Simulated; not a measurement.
# Charge state −2 of O_i (4-fold void) in LiTaO3 (R3c)

One charge state (−2) of a self-interstitial in LiTaO3 (R3c), run in a cell of 80 host atoms with 1 O put in.

Program: an electronic-structure code. Level of theory: plane-wave PAW DFT, PBEsol; relaxation and single points of a defect supercell at fixed charge in a uniform background. Results are calculated unless marked as measured.

## 1. Starting point

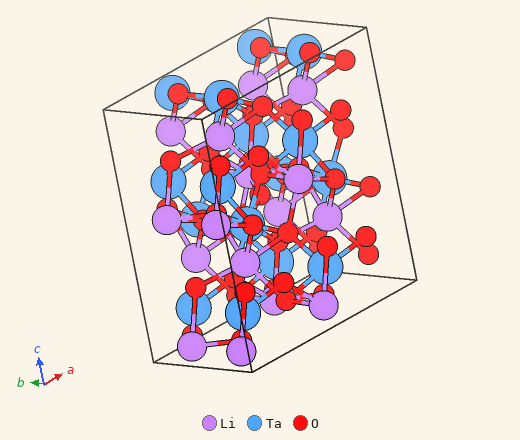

The starting structure, seen slightly off an axis (lithium purple, tantalum blue, oxygen red).

The cell holds 81 atoms: 16 Li, 16 Ta and 49 O. Its edges and angles: a = 10.934 Å, b = 10.934 Å, c = 10.934 Å, α = 56.1°, β = 56.1°, γ = 56.1°. It derives from LiTaO3 (space group R3c). Nearest the centre at fractional (0.372, 0.286, 0.319): O81 at 0.00 Å, Li2 at 1.86 Å, O10 at 1.87 Å, O5 at 1.87 Å, O48 at 1.89 Å, Ta4 at 2.14 Å, O9 at 2.39 Å, O27 at 2.45 Å. The cell carries charge −2.

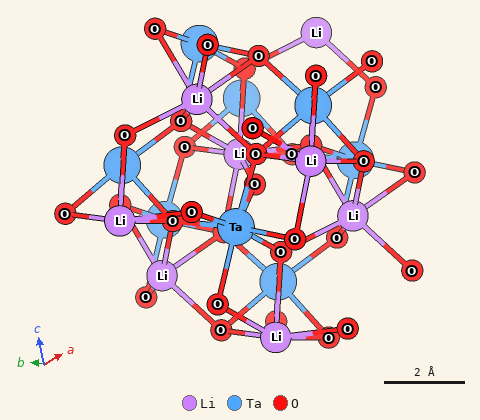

The atoms within 5 Å of the centre.

The host's dielectric constants go in as inputs: (5.06, 5.06, 5.17) for the electrons alone, (42.66, 42.66, 37.55) with the ions, from a response run on this crystal (DFPT, PBEsol) at that run's own cell.

The cell's shortest repeat is 10.3 Å.

Spin is on, and the cell's moment is fixed at 2 μB.

## 2. Geometry, PBEsol

Each atom starts 0.05 Å or so off its site in a random direction. Forces are taken at one point at (¼, ¼, ¼). The cell holds 2 electrons more than the neutral one, with a uniform background that keeps it neutral on the whole. The moment is locked at 2 μB to get this spin state; other moments, where tried, are runs of their own.

Contents of qm2_M2.relax/input.yaml:

```yaml
crystal:
  lattice:
    - [5.13920616, 2.96712202, 9.18299694]
    - [-5.13920616, 2.96712202, 9.18299694]
    - [0.0, -5.93424415, 9.18299691]
  atoms:
    - { symbol: Li, position: [0.14120164, 0.14120164, 0.14120164] }
    - { symbol: Li, position: [0.39120164, 0.39120164, 0.39120164] }
    - { symbol: Ta, position: [0.49959563, 0.49959563, 0.49959563] }
    - { symbol: Ta, position: [0.24959563, 0.24959563, 0.24959563] }
    - { symbol: O, position: [0.43227095, 0.30853345, 0.11249782] }
    - { symbol: O, position: [0.18227095, 0.36249782, 0.05853345] }
    - { symbol: O, position: [0.36249782, 0.05853345, 0.18227095] }
    - { symbol: O, position: [0.05853345, 0.18227095, 0.36249782] }
    - { symbol: O, position: [0.11249782, 0.43227095, 0.30853345] }
    - { symbol: O, position: [0.30853345, 0.11249782, 0.43227095] }
    - { symbol: Li, position: [0.14120164, 0.14120164, 0.64120164] }
    - { symbol: Li, position: [0.39120164, 0.39120164, 0.89120164] }
    - { symbol: Ta, position: [0.49959563, 0.49959563, 0.99959563] }
    - { symbol: Ta, position: [0.24959563, 0.24959563, 0.74959563] }
    - { symbol: O, position: [0.43227095, 0.30853345, 0.61249782] }
    - { symbol: O, position: [0.18227095, 0.36249782, 0.55853345] }
    - { symbol: O, position: [0.36249782, 0.05853345, 0.68227095] }
    - { symbol: O, position: [0.05853345, 0.18227095, 0.86249782] }
    - { symbol: O, position: [0.11249782, 0.43227095, 0.80853345] }
    - { symbol: O, position: [0.30853345, 0.11249782, 0.93227095] }
    - { symbol: Li, position: [0.14120164, 0.64120164, 0.14120164] }
    - { symbol: Li, position: [0.39120164, 0.89120164, 0.39120164] }
    - { symbol: Ta, position: [0.49959563, 0.99959563, 0.49959563] }
    - { symbol: Ta, position: [0.24959563, 0.74959563, 0.24959563] }
    - { symbol: O, position: [0.43227095, 0.80853345, 0.11249782] }
    - { symbol: O, position: [0.18227095, 0.86249782, 0.05853345] }
    - { symbol: O, position: [0.36249782, 0.55853345, 0.18227095] }
    - { symbol: O, position: [0.05853345, 0.68227095, 0.36249782] }
    - { symbol: O, position: [0.11249782, 0.93227095, 0.30853345] }
    - { symbol: O, position: [0.30853345, 0.61249782, 0.43227095] }
    - { symbol: Li, position: [0.14120164, 0.64120164, 0.64120164] }
    - { symbol: Li, position: [0.39120164, 0.89120164, 0.89120164] }
    - { symbol: Ta, position: [0.49959563, 0.99959563, 0.99959563] }
    - { symbol: Ta, position: [0.24959563, 0.74959563, 0.74959563] }
    - { symbol: O, position: [0.43227095, 0.80853345, 0.61249782] }
    - { symbol: O, position: [0.18227095, 0.86249782, 0.55853345] }
    - { symbol: O, position: [0.36249782, 0.55853345, 0.68227095] }
    - { symbol: O, position: [0.05853345, 0.68227095, 0.86249782] }
    - { symbol: O, position: [0.11249782, 0.93227095, 0.80853345] }
    - { symbol: O, position: [0.30853345, 0.61249782, 0.93227095] }
    - { symbol: Li, position: [0.64120164, 0.14120164, 0.14120164] }
    - { symbol: Li, position: [0.89120164, 0.39120164, 0.39120164] }
    - { symbol: Ta, position: [0.99959563, 0.49959563, 0.49959563] }
    - { symbol: Ta, position: [0.74959563, 0.24959563, 0.24959563] }
    - { symbol: O, position: [0.93227095, 0.30853345, 0.11249782] }
    - { symbol: O, position: [0.68227095, 0.36249782, 0.05853345] }
    - { symbol: O, position: [0.86249782, 0.05853345, 0.18227095] }
    - { symbol: O, position: [0.55853345, 0.18227095, 0.36249782] }
    - { symbol: O, position: [0.61249782, 0.43227095, 0.30853345] }
    - { symbol: O, position: [0.80853345, 0.11249782, 0.43227095] }
    - { symbol: Li, position: [0.64120164, 0.14120164, 0.64120164] }
    - { symbol: Li, position: [0.89120164, 0.39120164, 0.89120164] }
    - { symbol: Ta, position: [0.99959563, 0.49959563, 0.99959563] }
    - { symbol: Ta, position: [0.74959563, 0.24959563, 0.74959563] }
    - { symbol: O, position: [0.93227095, 0.30853345, 0.61249782] }
    - { symbol: O, position: [0.68227095, 0.36249782, 0.55853345] }
    - { symbol: O, position: [0.86249782, 0.05853345, 0.68227095] }
    - { symbol: O, position: [0.55853345, 0.18227095, 0.86249782] }
    - { symbol: O, position: [0.61249782, 0.43227095, 0.80853345] }
    - { symbol: O, position: [0.80853345, 0.11249782, 0.93227095] }
    - { symbol: Li, position: [0.64120164, 0.64120164, 0.14120164] }
    - { symbol: Li, position: [0.89120164, 0.89120164, 0.39120164] }
    - { symbol: Ta, position: [0.99959563, 0.99959563, 0.49959563] }
    - { symbol: Ta, position: [0.74959563, 0.74959563, 0.24959563] }
    - { symbol: O, position: [0.93227095, 0.80853345, 0.11249782] }
    - { symbol: O, position: [0.68227095, 0.86249782, 0.05853345] }
    - { symbol: O, position: [0.86249782, 0.55853345, 0.18227095] }
    - { symbol: O, position: [0.55853345, 0.68227095, 0.36249782] }
    - { symbol: O, position: [0.61249782, 0.93227095, 0.30853345] }
    - { symbol: O, position: [0.80853345, 0.61249782, 0.43227095] }
    - { symbol: Li, position: [0.64120164, 0.64120164, 0.64120164] }
    - { symbol: Li, position: [0.89120164, 0.89120164, 0.89120164] }
    - { symbol: Ta, position: [0.99959563, 0.99959563, 0.99959563] }
    - { symbol: Ta, position: [0.74959563, 0.74959563, 0.74959563] }
    - { symbol: O, position: [0.93227095, 0.80853345, 0.61249782] }
    - { symbol: O, position: [0.68227095, 0.86249782, 0.55853345] }
    - { symbol: O, position: [0.86249782, 0.55853345, 0.68227095] }
    - { symbol: O, position: [0.55853345, 0.68227095, 0.86249782] }
    - { symbol: O, position: [0.61249782, 0.93227095, 0.80853345] }
    - { symbol: O, position: [0.80853345, 0.61249782, 0.93227095] }
    - { symbol: O, position: [0.37181, 0.285581, 0.319469] }
  host:
    repeats: [2, 2, 2]
    atoms:
      - { symbol: Li, position: [0.28240328, 0.28240328, 0.28240328] }
      - { symbol: Li, position: [0.78240328, 0.78240328, 0.78240328] }
      # ... 8 more atoms of the perfect host
total_charge: -2
basis:
  ecutwfc: 420
  xc_grid: 2
hamiltonian:
  xc: pbesol
kpoints:
  mp_grid: { grid: [1, 1, 1], shift: [0.25, 0.25, 0.25] }
magnetization:
  spin_polarized: true
  initial_magnetization: 2
  spin_locking: { lock_magnetization: hard }
scf:
  occupations: { method: fixed }
  max_iter: 60
output:
  forces: true
  charged_corrections:
    epsilon: [5.06, 5.06, 5.17]
    static_epsilon: [42.66, 42.66, 37.55]
    defect_position: [0.37181, 0.285581, 0.319469]
relax:
  f_tol: 0.02
  max_steps: 80
  random_displacement: { amplitude: 0.05, seed: 9947 }
checkpoint:
  write: "../qm2_M2.relax.run"
  compress: false
  write_wavefunctions: true
  write_every: 100000
```

On the command line:

```sh
$ dft run input.yaml --threads 4 --pin off --max-ram 14131MiB --backend cpu --events-out ev --progress --plain --runs-dir out
```

Numbers of over 12 decimals in the logs are rounded to 6 here.

The log of the run:

```text
[... repeated set-up lines and file paths are left out, and long positions are rounded to six places ...]
Engine: dft, aarch64-unknown-linux-gnu
Pseudopotentials: kind: paw
Pseudopotential: Li, paw, valence charge 3, recommended cutoff 420 eV (normal), Li.paw
Pseudopotential: Ta, paw, valence charge 13, recommended cutoff 420 eV (normal), Ta.paw
Pseudopotential: O, paw, valence charge 6, recommended cutoff 420 eV (normal), O.paw
Functional definition: PBEsol
  exchange = pbesol_x
  correlation = pbesol_c
Crystal: 81 atoms, lattice volume = 840.170 Å³
Basis set: ecut = 420 eV, 16399 PW (Γ), exchange–correlation on 150×150×150 points (8 copies of the dense FFT grid, shifted against one another)
Bands: 358, of which v1, the nominal top of the filled ones, is band 276 counted from 1 (275 counted from 0)
Symmetry: 1 space group operations
k-points: 1
Non-local potential: Li, projectors of the file, l = 0: 3, l = 1: 2, l = 2: 1
Non-local potential: Ta, projectors of the file, l = 0: 3, l = 1: 2, l = 2: 2, l = 3: 1
Non-local potential: O, projectors of the file, l = 0: 2, l = 1: 2, l = 2: 1
PAW form: soft (Blöchl's): semilocal exchange-correlation on the pseudo side does not see the compensation charge
PAW frozen core: Ta, regenerated for the run's functional, and the local potential with it (the file was generated under x = pbe(κ = 0.804, μ = 0.219515), c = pbe(β = 0.066725))
PAW frozen core: O, regenerated for the run's functional, and the local potential with it (the file was generated under x = pbe(κ = 0.804, μ = 0.219515), c = pbe(β = 0.066725))
PAW one-centre angular grid: Li, 110 points (default); XC on 64 Gauss nodes
PAW one-centre angular grid: Ta, 590 points (default); XC on 64 Gauss nodes
PAW one-centre angular grid: O, 110 points (default); XC on 64 Gauss nodes
Initial density: superposition of atomic densities (chi_scale 0.1, normalization cell, long waves kept (reshape's long-wave potential 0.21 eV rms))
Starting moments: Σ|m| = 2 μB on 81 of 81 sites
Initial wavefunctions: pseudopotential atomic-orbital guess
Functional: x = pbesol(κ = 0.804, μ = 0.123457), c = pbesol(β = 0.046)
SCF iter   1: F=—  HF=-187704.298996 eV  |F-HF|=—  |Δ(HF+E_count)|=         —  Δρ=4.07e-2 (↑3.90e-2 ↓4.07e-2)  dr2=8.07e1  dr2_m=9.13e-2  M=2.000 μB ∫|m|=2.011 μB  β_m=0.30  ethr=3.10e-3  ⟨swp⟩=4.0  Hψ=2164  notcnv=0  defer=158
preconditioner: auto → Resta (q_TF=auto, 2.544 Å⁻¹)  ε∞=4.9  [insulator: Δε(μ)=0.046 eV  Ē_g=12.832 eV  n_scr=234 (ndim 8)  ℏωp=25.4 eV  f_vac=0.000  ε∞_Penn≈4.9]
spin=Collinear: Resta preconditioning applied to the charge; magnetization (m = ρ↑ − ρ↓) channel mixes plain (no charge-response kernel on spin).
SCF iter   2: F=—  HF=-187702.595777 eV  |F-HF|=—  |Δ(HF+E_count)|=    1.70e0  Δρ=3.25e-2 (↑3.25e-2 ↓2.69e-2)  dr2=2.27e1  dr2_m=5.43e-1  M=2.000 μB ∫|m|=2.026 μB  β_m=0.29  ethr=3.10e-3  ⟨swp⟩=3.5  Hψ=1150  notcnv=0  defer=153
SCF iter   3: F=—  HF=-187699.771205 eV  |F-HF|=—  |Δ(HF+E_count)|=    2.82e0  Δρ=2.10e-2 (↑2.10e-2 ↓1.86e-2)  dr2=7.97e0  dr2_m=4.49e-1  M=2.000 μB ∫|m|=2.026 μB  β_m=0.26  ethr=3.10e-3  ⟨swp⟩=2.5  Hψ=1138  notcnv=0  defer=156
SCF iter   4: F=—  HF=-187699.224404 eV  |F-HF|=—  |Δ(HF+E_count)|=   5.47e-1  Δρ=1.26e-2 (↑1.18e-2 ↓1.26e-2)  dr2=3.17e0  dr2_m=1.60e-1  M=2.000 μB ∫|m|=2.057 μB  β_m=0.54  ethr=1.44e-3  ⟨swp⟩=2.0  Hψ=1045  notcnv=0  defer=156
SCF iter   5: F=—  HF=-187700.087766 eV  |F-HF|=—  |Δ(HF+E_count)|=   8.63e-1  Δρ=2.45e-2 (↑2.14e-2 ↓2.45e-2)  dr2=2.84e1  dr2_m=7.36e-2  M=2.000 μB ∫|m|=2.306 μB  β_m=0.46  ethr=5.73e-4  ⟨swp⟩=2.5  Hψ=1095  notcnv=0  defer=158  recentre
SCF iter   6: F=—  HF=-187699.034438 eV  |F-HF|=—  |Δ(HF+E_count)|=    1.05e0  Δρ=3.03e-3 (↑3.03e-3 ↓1.60e-3)  dr2=2.70e-1  dr2_m=1.31e-2  M=2.000 μB ∫|m|=2.190 μB  β_m=0.44  ethr=5.73e-4  ⟨swp⟩=2.5  Hψ=1009  notcnv=0  defer=157
SCF iter   7: F=—  HF=-187699.023601 eV  |F-HF|=—  |Δ(HF+E_count)|=   1.08e-2  Δρ=1.70e-3 (↑1.70e-3 ↓1.43e-3)  dr2=6.53e-2  dr2_m=5.18e-3  M=2.000 μB ∫|m|=2.189 μB  β_m=0.55  ethr=4.89e-5  ⟨swp⟩=2.0  Hψ=750  notcnv=0  defer=160
SCF iter   8: F=—  HF=-187699.034471 eV  |F-HF|=—  |Δ(HF+E_count)|=   1.09e-2  Δρ=1.46e-3 (↑1.46e-3 ↓1.14e-3)  dr2=4.70e-2  dr2_m=5.48e-3  M=2.000 μB ∫|m|=2.179 μB  β_m=0.67  ethr=1.18e-5  ⟨swp⟩=4.0  Hψ=920  notcnv=0  defer=160
SCF iter   9: F=—  HF=-187699.035980 eV  |F-HF|=—  |Δ(HF+E_count)|=   1.51e-3  Δρ=6.70e-4 (↑6.70e-4 ↓4.79e-4)  dr2=1.29e-2  dr2_m=4.64e-4  M=2.000 μB ∫|m|=2.192 μB  β_m=0.64  ethr=8.52e-6  ⟨swp⟩=3.0  Hψ=913  notcnv=0  defer=160
SCF iter  10: F=—  HF=-187699.037849 eV  |F-HF|=—  |Δ(HF+E_count)|=   1.87e-3  Δρ=1.30e-3 (↑1.30e-3 ↓1.46e-4)  dr2=2.46e-2  dr2_m=3.30e-3  M=2.000 μB ∫|m|=2.192 μB  β_m=0.80  ethr=2.34e-6  ⟨swp⟩=2.0  Hψ=1088  notcnv=0  defer=160
SCF iter  11: F=—  HF=-187699.038410 eV  |F-HF|=—  |Δ(HF+E_count)|=   5.60e-4  Δρ=5.80e-4 (↑5.80e-4 ↓3.97e-4)  dr2=9.49e-3  dr2_m=4.30e-4  M=2.000 μB ∫|m|=2.192 μB  β_m=0.76  ethr=2.34e-6  ⟨swp⟩=2.5  Hψ=988  notcnv=0  defer=159
SCF iter  12: F=—  HF=-187699.038718 eV  |F-HF|=—  |Δ(HF+E_count)|=   3.09e-4  Δρ=5.49e-4 (↑5.49e-4 ↓4.27e-4)  dr2=9.32e-3  dr2_m=4.87e-4  M=2.000 μB ∫|m|=2.197 μB  β_m=0.60  ethr=1.72e-6  ⟨swp⟩=2.0  Hψ=935  notcnv=0  defer=160
[...]
relax step   8: F+E_penalty+E_count = -187705.49672972 eV  Δ(F+E_penalty+E_count) = +6.101e-2 eV  max|allowed force component| = 6.501e-1 eV/Å  Δτ_max = 0.2000 Å  (7 SCF iters, dr2 threshold 1.00e-4 eV, rejected (line search))
relax step   9: F+E_penalty+E_count = -187705.66192711 eV  Δ(F+E_penalty+E_count) = -1.042e-1 eV  max|allowed force component| = 2.097e-1 eV/Å  Δτ_max = 0.0975 Å  (10 SCF iters, accepted)
relax step  10: F+E_penalty+E_count = -187705.66588784 eV  Δ(F+E_penalty+E_count) = -3.961e-3 eV  max|allowed force component| = 2.300e-1 eV/Å  Δτ_max = 0.0390 Å  (7 SCF iters, dr2 threshold 3.62e-6 eV, accepted)
relax step  11: F+E_penalty+E_count = -187705.67322567 eV  Δ(F+E_penalty+E_count) = -7.338e-3 eV  max|allowed force component| = 8.169e-2 eV/Å  Δτ_max = 0.0235 Å  (7 SCF iters, dr2 threshold 4.35e-6 eV, accepted)
relax step  12: F+E_penalty+E_count = -187705.66727689 eV  Δ(F+E_penalty+E_count) = +5.949e-3 eV  max|allowed force component| = 1.661e-1 eV/Å  Δτ_max = 0.0376 Å  (8 SCF iters, dr2 threshold 8.42e-7 eV, rejected (line search))
relax step  13: F+E_penalty+E_count = -187705.67583862 eV  Δ(F+E_penalty+E_count) = -2.613e-3 eV  max|allowed force component| = 3.742e-2 eV/Å  Δτ_max = 0.0111 Å  (8 SCF iters, accepted)
[...]
relax step  14: F+E_penalty+E_count = -187705.67620722 eV  Δ(F+E_penalty+E_count) = -3.686e-4 eV  max|allowed force component| = 1.485e-2 eV/Å  Δτ_max = 0.0038 Å  (7 SCF iters, accepted)
NSCF: frozen V_eff on 1 k-points
the band table was solved once a step of the walk had ended and its energy, with any forces and stress, was formed, with the checks that follow a solve (3083 applications of the Hamiltonian). They found nothing against the state; [...]
SCF converged after 7 iterations
Stability checked in part: among states of this total moment the steps that led to this state did not find it unstable. No probe was made; neither looks for a lower state of another moment (fixed_total_moment; see scf.lower_state_search)
Magnetization: 2.0000 μB (277.0000 up, 275.0000 down)
Absolute magnetization: 2.2324 μB (∫|ρ↑−ρ↓|, with the PAW one-centre terms)
Spin contamination: 0.0053 ħ² per cell (⟨S²⟩ above its minimum at these occupations)
Per-site moments (μB) at R_I (Å): [(2.154191491727697e-5, 0.830102), (0.00147803, 0.826885), (0.049824, 0.789003), [... 78 left out ...]
Free energy (F): -187705.676207 eV
Harris-Foulkes:  -187705.676207 eV  (|F-HF|=5.03e-9)
Internal energy: -187705.676207 eV  (E = F + TS)
E sigma→0 (E₀):  -187705.676207 eV
Fermi energy:    10.577579 (↑ 11.515106, ↓ 8.176118) eV
--- Per-component energies (eV) ---
  E_band       = -4614.455219
  E_kinetic    = 14796.448431
  E_local      = -31893.709374  (includes V_loc(G=0)·N_el)
  E_nonlocal   = 2117.666880
  E_hartree    = 11122.317447
  E_xc         = -7228.993133
  E_vxc        = -8084.789213  (∫ρ·V_xc dr)
  E_paw        = -140153.390616  (= ΣΔE_a)
  E_vpaw       = -3794.829634  (= ΣTr[D̂ρ^β])
  E_aug_tail   = 0.122717  (compensation charges beyond the density's cutoff)
  E_ewald      = -36471.286011
  E_core_change = 5.147451  (= ΣΔE_core)
  E_smearing   = -0.000000  (= −TS)
  E_closure    = 0.000000  (closes the sum)
  E_deformation_potential = -36.562097  (in the stress; not in F)
  Σ components = -187705.676207   (vs F -187705.676207, Δ=0.00e0)
--- Forces (eV/Å), atoms counted from 1 ---
  atom   1  Li     0.00071739    -0.00026308    -0.00318852
  atom   2  Li     0.00609281    -0.00158534     0.00213694
  [... 1 atom left out ...]
  atom   4  Ta    -0.00653086     0.00089020     0.00027354
  atom   5  O      0.00376062     0.00412133     0.00110632
  [... 3 atoms left out ...]
  atom   9  O     -0.00460482    -0.00070829     0.00183511
  atom  10  O      0.00441450     0.00227574     0.00459524
  [... 5 atoms left out ...]
  atom  16  O     -0.00130927    -0.00067285     0.00172260
  [... 10 atoms left out ...]
  atom  27  O      0.00009025     0.00193804    -0.00144341
  [... 13 atoms left out ...]
  atom  41  Li    -0.00254440    -0.00074636     0.00043836
  [... 6 atoms left out ...]
  atom  48  O     -0.00192905     0.01083967    -0.00256582
  [... 32 atoms left out ...]
  atom  81  O     -0.00204880    -0.00141076    -0.00231848
  max |Σ_I F_I| component: 3.55e-5 eV/Å
--- Charged-cell corrections in eV (Makov–Payne, q = -2.000 e, ε = [42.660, 42.660, 37.550]) ---
  F (periodic)     = -187705.676207  (uncorrected; the corrections below are reported, never added to it)
  E_corr1          = +0.214773  (monopole, q²α_M/2ε̄L, of the cell on which ε is isotropic)
  F Makov-Payne    = -187705.461434  (F + E_corr1; no measured alignment; for a localised charge, not one spread in a band: unchecked)
  no potential alignment in this run, which stands beside a crystal: run the host's input off dft write-host-input, and read the two finished runs by dft place-levels (neither reads a slab, a wire or a sheet, whose cell leaves a vacuum)
--- Band table (eV) ---
  k-point 0 ↑: bands = ["-59.1938", "-59.0891", "-59.0767", "-59.0557", [... 350 left out ...] "18.2057", "18.2513", "18.2768", "18.3710"]
  k-point 0 ↓: bands = ["-59.1927", "-59.0839", "-59.0756", "-59.0536", [... 350 left out ...] "18.2285", "18.2718", "18.2942", "18.3952"]
--- Relaxed structure (14 steps of the walk, 12 accepted, 0 SCFs on fresh bases) ---
  F+E_penalty+E_count = -187705.67620722 eV   max|allowed force component| = 1.485e-2 eV/Å
  atoms:
    - { symbol: Li, position: [0.142691, 0.148271, 0.142865] }
    - { symbol: Li, position: [0.385274, 0.384967, 0.392491] }
    [... 1 atom left out ...]
    - { symbol: Ta, position: [0.259041, 0.245081, 0.257688] }
    - { symbol: O, position: [0.436209, 0.314923, 0.081830] }
    [... 3 atoms left out ...]
    - { symbol: O, position: [0.109673, 0.432830, 0.307225] }
    - { symbol: O, position: [0.271320, 0.072950, 0.471144] }
    [... 5 atoms left out ...]
    - { symbol: O, position: [0.176686, 0.371020, 0.562403] }
    [... 10 atoms left out ...]
    - { symbol: O, position: [0.363544, 0.555267, 0.182190] }
    [... 13 atoms left out ...]
    - { symbol: Li, position: [0.638720, 0.147577, 0.128209] }
    [... 6 atoms left out ...]
    - { symbol: O, position: [0.596787, 0.154382, 0.390153] }
    [... 32 atoms left out ...]
    - { symbol: O, position: [0.380632, 0.224375, 0.358471] }
```

Run time: 8.4 min. Hardware: 4 threads of Arm Neoverse V1, shared host; peak memory 3.5 GiB; 33 min of CPU time.

(Continued in part 2 of 2.)

[Logs are printed without paths, hosts, clocks, repeated set-up lines and the standing remarks that a program may print on its own settings, such as how far it seeks lower states.]

[Hosts, paths, dates, database ids (printed as entryN), source tags and the programs' standing remarks are cut or masked in the printed files.]

[A defect's name tells the site on which it was built; relaxed atoms can leave that site.]

[For some hosts the program warned that the k-mesh of the response run may be too coarse for force constants and the static dielectric constant; such warnings are not shown here.]
